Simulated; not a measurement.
**Preparing NaGaSi2O6 (C2/c) as a host crystal**

Aim: the runs on the perfect crystal NaGaSi2O6 (C2/c) that a defect calculation needs first.

Calculated with an electronic-structure code; plane-wave PAW DFT, PBEsol; relaxation of the host's cell and atoms; PAW set soft_1, in the first sound run; inputs show where later runs differ.

## Step 1: The structure

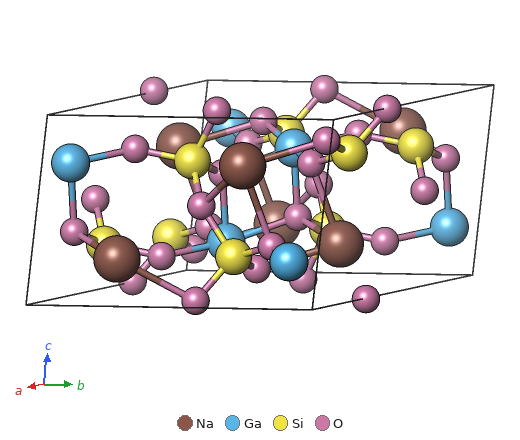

Start, viewed slightly off an axis; sodium brown, gallium blue, silicon yellow, oxygen pink. This picture shows the conventional cell, with its axes. Bonds to atoms that aren't drawn are left out. Some periodic images of atoms are drawn too.

## Step 2: Host cell relaxation

Cell and atoms are relaxed together, until forces and stress fall under their thresholds.

cell/input.yaml

```yaml
crystal:
  lattice:
    - [4.85981, -4.412319, 0.0]
    - [4.85981, 4.412319, 0.0]
    - [-1.647039, 0.0, 5.084086]
  atoms:
    - { symbol: Na, position: [0.299089, 0.700911, 0.25] }
    - { symbol: Na, position: [0.700911, 0.299089, 0.75] }
    - { symbol: Ga, position: [0.900036, 0.099964, 0.25] }
    - { symbol: Ga, position: [0.099964, 0.900036, 0.75] }
    - { symbol: Si, position: [0.199896, 0.381316, 0.730776] }
    - { symbol: Si, position: [0.800104, 0.618684, 0.269224] }
    - { symbol: Si, position: [0.618684, 0.800104, 0.769224] }
    - { symbol: Si, position: [0.381316, 0.199896, 0.230776] }
    - { symbol: O, position: [0.640058, 0.657106, 0.99227] }
    - { symbol: O, position: [0.342894, 0.359942, 0.50773] }
    - { symbol: O, position: [0.359942, 0.342894, 0.00773] }
    - { symbol: O, position: [0.657106, 0.640058, 0.49227] }
    - { symbol: O, position: [0.383526, 0.89828, 0.698428] }
    - { symbol: O, position: [0.10172, 0.616474, 0.801572] }
    - { symbol: O, position: [0.616474, 0.10172, 0.301572] }
    - { symbol: O, position: [0.89828, 0.383526, 0.198428] }
    - { symbol: O, position: [0.966389, 0.809605, 0.367119] }
    - { symbol: O, position: [0.190395, 0.033611, 0.132881] }
    - { symbol: O, position: [0.033611, 0.190395, 0.632881] }
    - { symbol: O, position: [0.809605, 0.966389, 0.867119] }
basis:
  ecutwfc: 420
  xc_grid: 2
hamiltonian:
  xc: pbesol
  pseudopotentials: { kind: paw, paw: { folder: soft_1 }, xc_functional: pbe }
kpoints:
  mp_grid: { grid: [5, 5, 6] }
scf:
  occupations: { method: fixed }
  max_iter: 100
relax:
  f_tol: 0.005
  max_steps: 60
  cell: {}
output:
  forces: true
  stress: true
checkpoint:
  write: "../cell.run"
  compress: false
  write_wavefunctions: false
  write_every: 100000
```

On the command line:

```console
$ dft run input.yaml --threads 4 --pin off --max-ram 15073MiB --backend cpu --events-out ev --progress --plain --runs-dir out
```

Numbers of over 12 decimals in the logs are rounded to 6 here.

Output:

```text
[... repeated set-up lines and file paths are left out, and long positions are rounded to six places ...]
Engine: dft, aarch64-unknown-linux-gnu
Pseudopotentials: kind: paw
Pseudopotential: Na, paw, valence charge 9, recommended cutoff 420 eV (normal), soft_1/Na.paw
Pseudopotential: Ga, paw, valence charge 13, recommended cutoff 420 eV (normal), soft_1/Ga.paw
Pseudopotential: Si, paw, valence charge 4, recommended cutoff 420 eV (normal), soft_1/Si.paw
Pseudopotential: O, paw, valence charge 6, recommended cutoff 420 eV (normal), soft_1/O.paw
Functional definition: PBEsol
  exchange = pbesol_x
  correlation = pbesol_c
Crystal: 20 atoms, lattice volume = 218.036 Å³
Basis set: ecut = 420 eV, 4243 PW (Γ), exchange–correlation on 90×90×72 points (8 copies of the dense FFT grid, shifted against one another)
Bands: 86, of which v1, the nominal top of the filled ones, is band 66 counted from 1 (65 counted from 0)
Symmetry: 4 space group operations
Space group: C2/c (ITA 15), of the structure as read, at distance tolerance 6.0e-5 Å
k-points: 48 of 150
Non-local potential: Na, projectors of the file, l = 0: 3, l = 1: 2, l = 2: 1
Non-local potential: Ga, projectors of the file, l = 0: 2, l = 1: 2, l = 2: 3, l = 3: 1
Non-local potential: Si, projectors of the file, l = 0: 2, l = 1: 2, l = 2: 1
Non-local potential: O, projectors of the file, l = 0: 2, l = 1: 2, l = 2: 1
PAW form: soft (Blöchl's): semilocal exchange-correlation on the pseudo side does not see the compensation charge
PAW frozen core: Na, regenerated for the run's functional, and the local potential with it (the file was generated under x = pbe(κ = 0.804, μ = 0.219515), c = pbe(β = 0.066725))
PAW frozen core: Ga, regenerated for the run's functional, and the local potential with it (the file was generated under x = pbe(κ = 0.804, μ = 0.219515), c = pbe(β = 0.066725))
PAW frozen core: Si, regenerated for the run's functional, and the local potential with it (the file was generated under x = pbe(κ = 0.804, μ = 0.219515), c = pbe(β = 0.066725))
PAW frozen core: O, regenerated for the run's functional, and the local potential with it (the file was generated under x = pbe(κ = 0.804, μ = 0.219515), c = pbe(β = 0.066725))
PAW one-centre angular grid: Na, 110 points (default); XC on 64 Gauss nodes
PAW one-centre angular grid: Ga, 590 points (default); XC on 64 Gauss nodes
PAW one-centre angular grid: Si, 110 points (default); XC on 64 Gauss nodes
PAW one-centre angular grid: O, 110 points (default); XC on 64 Gauss nodes
Initial density: superposition of atomic densities (chi_scale 0.1, normalization cell, long waves kept (reshape's long-wave potential 0.10 eV rms))
Initial wavefunctions: pseudopotential atomic-orbital guess
Functional: x = pbesol(κ = 0.804, μ = 0.123457), c = pbesol(β = 0.046)
SCF iter   1: F=—  HF=-19681.682086 eV  |F-HF|=—  |Δ(HF+E_count)|=         —  Δρ=1.14e-1  dr2=2.18e1  ethr=3.10e-3  ⟨swp⟩=5.0  Hψ=14139  notcnv=0  defer=864
preconditioner: auto → Resta (q_TF=auto, 2.509 Å⁻¹)  ε∞=3.1  [insulator: Δε(μ)=4.360 eV  Ē_g=19.745 eV  n_scr=58 (ndim 8)  ℏωp=28.5 eV  f_vac=0.000  ε∞_Penn≈3.1]
SCF iter   2: F=—  HF=-19675.234283 eV  |F-HF|=—  |Δ(HF+E_count)|=    6.45e0  Δρ=4.78e-2  dr2=3.44e0  ethr=3.10e-3  ⟨swp⟩=3.0  Hψ=8032  notcnv=0  defer=864
SCF iter   3: F=—  HF=-19674.087240 eV  |F-HF|=—  |Δ(HF+E_count)|=    1.15e0  Δρ=1.67e-2  dr2=5.83e-1  ethr=2.60e-3  ⟨swp⟩=2.0  Hψ=6635  notcnv=0  defer=570
automatic band count: iteration 3 solves 80 bands in place of 86: the levels show a gap, and the empty bands left out lie too high to hold charge; the band table lists the bands solved (type scf.n_extra_bands for more)
SCF iter   4: F=—  HF=-19673.943478 eV  |F-HF|=—  |Δ(HF+E_count)|=   1.44e-1  Δρ=4.51e-3  dr2=3.77e-2  ethr=4.42e-4  ⟨swp⟩=3.0  Hψ=6233  notcnv=0  defer=576
SCF iter   5: F=—  HF=-19673.950441 eV  |F-HF|=—  |Δ(HF+E_count)|=   6.96e-3  Δρ=2.65e-3  dr2=1.21e-2  ethr=2.86e-5  ⟨swp⟩=3.0  Hψ=6704  notcnv=0  defer=576
SCF iter   6: F=—  HF=-19673.948949 eV  |F-HF|=—  |Δ(HF+E_count)|=   1.49e-3  Δρ=1.05e-3  dr2=1.87e-3  ethr=9.15e-6  ⟨swp⟩=3.0  Hψ=6251  notcnv=0  defer=576
SCF iter   7: F=—  HF=-19673.948689 eV  |F-HF|=—  |Δ(HF+E_count)|=   2.60e-4  Δρ=1.81e-4  dr2=6.14e-5  ethr=1.41e-6  ⟨swp⟩=2.0  Hψ=5872  notcnv=0  defer=576
SCF iter   8: F=—  HF=-19673.948937 eV  |F-HF|=—  |Δ(HF+E_count)|=   2.48e-4  Δρ=1.28e-4  dr2=2.47e-5  ethr=4.66e-8  ⟨swp⟩=2.0  Hψ=6753  notcnv=0  defer=576
SCF iter   9: F=—  HF=-19673.948934 eV  |F-HF|=—  |Δ(HF+E_count)|=   2.76e-6  Δρ=3.10e-5  dr2=1.67e-6  ethr=1.87e-8  ⟨swp⟩=2.0  Hψ=6202  notcnv=0  defer=576
SCF iter  10: F=-19673.948934 eV  HF=-19673.948934 eV  |F-HF|=6.04e-8  |Δ(HF+E_count)|=   1.22e-7  Δρ=6.40e-6  dr2=6.87e-8  ethr=7.58e-11  ⟨swp⟩=3.1  Hψ=16140  notcnv=0
SCF 1 converged in 10 iterations: F = -19673.948934 eV  dr2 = 6.87e-8
  greatest PAW one-centre occupation: 0.999 electrons in one spin orbital (limit 2), on the Na atom at site 1 (counted from 0), in its partial waves of l = 0
relax step   1: F+E_penalty+E_count = -19673.94893408 eV  Δ(F+E_penalty+E_count) = +0.000e0 eV  max|allowed force component| = 9.528e-2 eV/Å  Δτ_max = 0.0000 Å  P = -4.429 GPa  Ω = 218.036 Å³  (10 SCF iters, dr2 threshold 1.00e-7 eV, accepted)
[... the SCF cycles and remarks between the steps are left out from here to the last step ...]
relax step   2: F+E_penalty+E_count = -19674.03539870 eV  Δ(F+E_penalty+E_count) = -8.646e-2 eV  max|allowed force component| = 5.491e-2 eV/Å  Δτ_max = 0.0137 Å  P = -1.947 GPa  Ω = 214.042 Å³  energy of the carried Pulay correction = +1.062e-2 eV  (6 SCF iters, dr2 threshold 2.00e-6 eV, accepted)
relax step   3: F+E_penalty+E_count = -19674.05967648 eV  Δ(F+E_penalty+E_count) = -2.428e-2 eV  max|allowed force component| = 3.928e-2 eV/Å  Δτ_max = 0.0102 Å  P = +0.122 GPa  Ω = 211.121 Å³  energy of the carried Pulay correction = +1.851e-2 eV  (6 SCF iters, dr2 threshold 2.00e-6 eV, accepted)
relax step   4: F+E_penalty+E_count = -19674.06003490 eV  Δ(F+E_penalty+E_count) = -3.584e-4 eV  max|allowed force component| = 2.154e-2 eV/Å  Δτ_max = 0.0023 Å  P = +0.072 GPa  Ω = 211.165 Å³  energy of the carried Pulay correction = +1.839e-2 eV  (5 SCF iters, dr2 threshold 9.64e-8 eV, accepted)
relax step   5: F+E_penalty+E_count = -19674.06031251 eV  Δ(F+E_penalty+E_count) = -2.776e-4 eV  max|allowed force component| = 1.274e-2 eV/Å  Δτ_max = 0.0019 Å  P = +0.016 GPa  Ω = 211.165 Å³  energy of the carried Pulay correction = +1.839e-2 eV  (6 SCF iters, dr2 threshold 4.68e-8 eV, accepted)
relax step   6: F+E_penalty+E_count = -19674.06054989 eV  Δ(F+E_penalty+E_count) = -2.374e-4 eV  max|allowed force component| = 5.433e-3 eV/Å  Δτ_max = 0.0016 Å  P = -0.003 GPa  Ω = 211.112 Å³  energy of the carried Pulay correction = +1.853e-2 eV  (5 SCF iters, dr2 threshold 1.01e-8 eV, accepted)
relax step   7: F+E_penalty+E_count = -19674.06065820 eV  Δ(F+E_penalty+E_count) = -1.083e-4 eV  max|allowed force component| = 3.981e-3 eV/Å  Δτ_max = 0.0032 Å  P = +0.004 GPa  Ω = 211.088 Å³  energy of the carried Pulay correction = +1.860e-2 eV  (7 SCF iters, dr2 threshold 1.84e-9 eV, accepted)
relax step   8: F+E_penalty+E_count = -19674.04504073 eV  Δ(F+E_penalty+E_count) = +1.562e-2 eV  max|allowed force component| = 3.970e-3 eV/Å  Δτ_max = 0.0000 Å  P = -0.130 GPa  Ω = 211.088 Å³  stress off target by 1.40e-1 GPa  SCF on the basis re-selected at this cell (its energy is not comparable with the rows above)  (6 SCF iters)
relax step   9: F+E_penalty+E_count = -19674.04586588 eV  Δ(F+E_penalty+E_count) = -8.251e-4 eV  max|allowed force component| = 5.072e-3 eV/Å  Δτ_max = 0.0042 Å  P = -0.009 GPa  Ω = 210.835 Å³  energy of the carried Pulay correction = +6.906e-4 eV  (6 SCF iters, dr2 threshold 4.88e-8 eV, accepted)
relax step  10: F+E_penalty+E_count = -19674.04593072 eV  Δ(F+E_penalty+E_count) = -6.485e-5 eV  max|allowed force component| = 3.067e-3 eV/Å  Δτ_max = 0.0017 Å  P = +0.009 GPa  Ω = 210.811 Å³  energy of the carried Pulay correction = +7.534e-4 eV  (6 SCF iters, dr2 threshold 1.61e-9 eV, accepted)
iter 1 solved again at ethr=4.17e-7 eV; its pass at ethr=3.10e-3 eV (dr2=5.50e-4 eV) is discarded
SCF iter   1: F=—  HF=-19674.045111 eV  |F-HF|=—  |Δ(HF+E_count)|=         —  Δρ=9.90e-6  dr2=3.87e-8  ethr=4.17e-7  ⟨swp⟩=3.0  Hψ=23974  notcnv=0  defer=864
eigensolver tolerance schedule: the retry pair's looser diagonalisation over-reported the residual by 14213.17 of it (diagonalisation noise at an unbounded share of the residual, at the tolerance the schedule requests for it); [...]
SCF iter   2: F=—  HF=-19674.045203 eV  |F-HF|=—  |Δ(HF+E_count)|=   9.19e-5  Δρ=4.99e-6  dr2=1.51e-8  ethr=2.93e-11  ⟨swp⟩=3.7  Hψ=9648  notcnv=0  defer=863
SCF iter   3: F=—  HF=-19674.045203 eV  |F-HF|=—  |Δ(HF+E_count)|=   7.11e-9  Δρ=2.46e-6  dr2=2.10e-9  ethr=1.14e-11  ⟨swp⟩=2.0  Hψ=4716  notcnv=0  defer=863
SCF iter   4: F=—  HF=-19674.045203 eV  |F-HF|=—  |Δ(HF+E_count)|=   2.82e-9  Δρ=9.44e-7  dr2=3.02e-10  ethr=1.59e-12  ⟨swp⟩=3.0  Hψ=6642  notcnv=0  defer=863
SCF iter   5: F=-19674.045203 eV  HF=-19674.045203 eV  |F-HF|=7.28e-12  |Δ(HF+E_count)|=  4.15e-10  Δρ=2.69e-7  dr2=5.23e-11  ethr=1.00e-12  ⟨swp⟩=4.0  Hψ=12398  notcnv=0
SCF 11 converged in 5 iterations: F = -19674.045203 eV  dr2 = 5.23e-11
relax step  11: F+E_penalty+E_count = -19674.04520294 eV  Δ(F+E_penalty+E_count) = +7.278e-4 eV  max|allowed force component| = 3.056e-3 eV/Å  Δτ_max = 0.0000 Å  P = +0.005 GPa  Ω = 210.811 Å³  stress off target by 1.42e-2 GPa  SCF on the basis re-selected at this cell (its energy is not comparable with the rows above)  (5 SCF iters)
basis re-selected at this cell: Δ(F+E_penalty+E_count) = +7.278e-4 eV, ΔP = -0.004 GPa vs the last step (what re-selecting the basis moved, of the pressure what is left beyond the Pulay correction that the steps carried, after the strain that the cell walked [...]
SCF converged after 5 iterations
Free energy (F): -19674.045203 eV
Harris-Foulkes:  -19674.045203 eV  (|F-HF|=7.28e-12)
Internal energy: -19674.045203 eV  (E = F + TS)
E sigma→0 (E₀):  -19674.045203 eV
Fermi energy:    5.589627 eV
--- Per-component energies (eV) ---
  E_band       = -575.866902
  E_kinetic    = 2679.348753
  E_local      = -10367.746447  (includes V_loc(G=0)·N_el)
  E_nonlocal   = 1109.149059
  E_hartree    = 4542.170867
  E_xc         = -1276.260326
  E_vxc        = -1494.884770  (∫ρ·V_xc dr)
  E_paw        = -8377.226800  (= ΣΔE_a)
  E_vpaw       = -1586.085036  (= ΣTr[D̂ρ^β])
  E_aug_tail   = 0.009399  (compensation charges beyond the density's cutoff)
  E_ewald      = -7985.874752
  E_core_change = 2.385044  (= ΣΔE_core)
  E_smearing   = -0.000000  (= −TS)
  E_closure    = -0.000000  (closes the sum)
  Σ components = -19674.045203   (vs F -19674.045203, Δ=0.00e0)
--- Forces (eV/Å), atoms counted from 1 ---
  atom   1  Na    -0.00000000    -0.00174598     0.00000000
  atom   2  Na     0.00000000     0.00174598     0.00000000
  atom   3  Ga     0.00000000     0.00129137     0.00000000
  atom   4  Ga     0.00000000    -0.00129137    -0.00000000
  atom   5  Si     0.00305639     0.00138816     0.00088357
  atom   6  Si    -0.00305639    -0.00138816    -0.00088357
  atom   7  Si    -0.00305639     0.00138816    -0.00088357
  atom   8  Si     0.00305639    -0.00138816     0.00088357
  atom   9  O      0.00258062    -0.00072457     0.00084298
  atom  10  O     -0.00258062    -0.00072457    -0.00084298
  atom  11  O     -0.00258062     0.00072457    -0.00084298
  atom  12  O      0.00258062     0.00072457     0.00084298
  atom  13  O      0.00018955     0.00153420    -0.00094598
  atom  14  O     -0.00018955     0.00153420     0.00094598
  atom  15  O     -0.00018955    -0.00153420     0.00094598
  atom  16  O      0.00018955    -0.00153420    -0.00094598
  atom  17  O      0.00272885     0.00127883     0.00028987
  atom  18  O     -0.00272885     0.00127883    -0.00028987
  atom  19  O     -0.00272885    -0.00127883    -0.00028987
  atom  20  O      0.00272885    -0.00127883     0.00028987
  max |Σ_I F_I| component: 1.30e-18 eV/Å
--- Stress (GPa, compression-positive) ---
        0.008536       0.000000       0.004629
        0.000000      -0.003009      -0.000000
        0.004636      -0.000000       0.010356
  P = ⅓ Tr σ = 0.0053 GPa (0.053 kbar)
--- Relaxed structure (9 steps of the walk, 9 accepted, 2 SCFs on fresh bases) ---
  F+E_penalty+E_count = -19674.04520294 eV   max|allowed force component| = 3.056e-3 eV/Å   (the final SCF, on the basis selected at the relaxed cell)
  cell:  # Å, volume = 210.8112 Å³
    - [4.799439, -4.358968, 0.00807315]
    - [4.799439, 4.358968, 0.00807315]
    - [-1.618133, 1.0756881913403783e-17, 5.035641]
  atoms:
    - { symbol: Na, position: [0.300183, 0.699817, 0.25] }
    - { symbol: Na, position: [0.699817, 0.300183, 0.75] }
    - { symbol: Ga, position: [0.902113, 0.097887, 0.25] }
    - { symbol: Ga, position: [0.097887, 0.902113, 0.750000] }
    - { symbol: Si, position: [0.199179, 0.382289, 0.730427] }
    - { symbol: Si, position: [0.800821, 0.617711, 0.269573] }
    - { symbol: Si, position: [0.617711, 0.800821, 0.769573] }
    - { symbol: Si, position: [0.382289, 0.199179, 0.230427] }
    - { symbol: O, position: [0.636813, 0.656830, 0.993666] }
    - { symbol: O, position: [0.343170, 0.363187, 0.506334] }
    - { symbol: O, position: [0.363187, 0.343170, 0.006334] }
    - { symbol: O, position: [0.656830, 0.636813, 0.493666] }
    - { symbol: O, position: [0.381703, 0.901667, 0.697562] }
    - { symbol: O, position: [0.098333, 0.618297, 0.802438] }
    - { symbol: O, position: [0.618297, 0.098333, 0.302438] }
    - { symbol: O, position: [0.901667, 0.381703, 0.197562] }
    - { symbol: O, position: [0.967451, 0.810102, 0.366414] }
    - { symbol: O, position: [0.189898, 0.032549, 0.133586] }
    - { symbol: O, position: [0.032549, 0.189898, 0.633586] }
    - { symbol: O, position: [0.810102, 0.967451, 0.866414] }
```

The job ended after 2.5 min (4 threads of Arm Neoverse V1, shared host; peak memory 1.1 GiB).

Relaxation path:

```csv
step,energy less that of the first step (eV),largest force component (eV/Å),pressure (GPa),volume (Å³)
1,0.0000,0.0953,-4.43,218.04
2,-0.0865,0.0549,-1.95,214.04
3,-0.1107,0.0393,0.12,211.12
4,-0.1111,0.0215,0.07,211.17
5,-0.1114,0.0127,0.02,211.16
6,-0.1116,0.0054,0.00,211.11
7,-0.1117,0.0040,0.00,211.09
8,-0.0961,0.0040,-0.13,211.09
9,-0.0969,0.0051,-0.01,210.84
10,-0.0970,0.0031,0.01,210.81
11*,-0.0963,0.0031,0.01,210.81
```

Relaxation steps marked * repeat the geometry before them on a plane-wave basis chosen anew for their cell, so energy and pressure can jump there. The log counts 2 steps on a newly chosen plane-wave basis, not all of them marked here; energy and pressure can jump at such steps.

The run keeps the 4 symmetry operations that it works with, so distortions that break them were not tested.

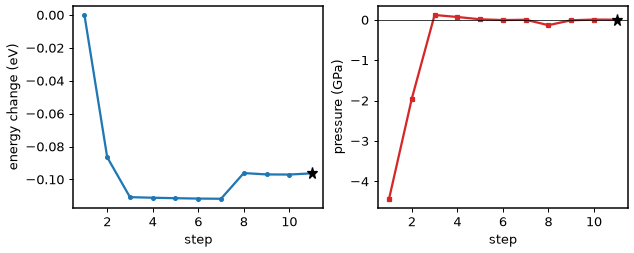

Energy and pressure along the relaxation. Stars mark steps on a basis chosen anew.

```csv
cell as run,before,after,change
a (Å),6.564,6.483,-1.2 %
b (Å),6.564,6.483,-1.2 %
c (Å),5.344,5.289,-1.0 %
α (°),103.19,103.02,-0.2 %
β (°),103.19,103.02,-0.2 %
γ (°),84.47,84.49,+0.0 %
volume (Å³/atom),10.90,10.54,-3.3 %
```

The atoms that moved most (Å, as changes of fractional coordinates times the final cell):

```csv
atom,dx,dy,dz,length
O15,-0.009,-0.023,0.004,0.025
O14,-0.009,0.023,0.004,0.025
O16,0.009,-0.023,-0.004,0.025
O13,0.009,0.023,-0.004,0.025
O12,-0.019,-0.013,0.007,0.024
O11,0.019,-0.013,-0.007,0.024
O10,0.019,0.013,-0.007,0.024
O9,-0.019,0.013,0.007,0.024
```

This step gave:

```yaml
pressure: 0.005295 GPa
```

The relaxation ends with a largest force component of 0.0031 eV/Å and a pressure of 0.01 GPa.

(Part 1 of 4 ends here.)

[Logs are printed without paths, hosts, clocks, repeated set-up lines and the standing remarks that a program may print on its own settings, such as how far it seeks lower states.]

[Hosts, paths, dates, database ids (printed as entryN), source tags and the programs' standing remarks are cut or masked in the printed files.]

[Runs of the host that timed out are not shown.]

[For some hosts the program warned that the k-mesh of the response run may be too coarse for force constants and the static dielectric constant; such warnings are not always shown.]
